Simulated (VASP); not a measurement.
# Atoms in Bi₂Te₂Se

Bi₂Te₂Se (space group R3̄m, No. 166), with a = 4.292 Å and c = 29.720 Å. Cell and atoms were relaxed with PBEsol in VASP.

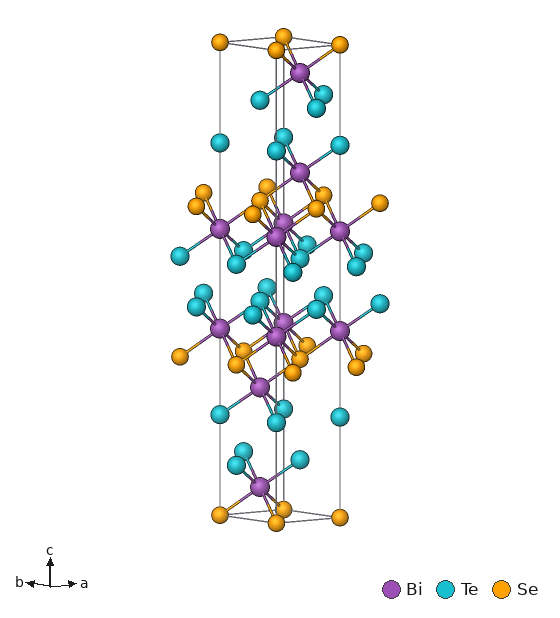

Thin lines mark the conventional cell. Atoms beyond the cell are drawn where they complete the neighbours of those inside.

## Read from the plot

1. By how many Se or Te atoms is Bi surrounded, and in which shape?
2. And seen from Te: to which atoms is it bound?

## Answers

1. Three Te and three Se, at the corners of an octahedron, 3.04–3.08 Å away.
2. To three Bi.

Run time: 6.9 min on 8 MPI ranks of AMD EPYC 7R43 (Zen 3), shared host (VASP, cell relaxation, PBEsol, Bi2Te2Se, 5 atoms, k-mesh 6×6×6, cutoff 450 eV).
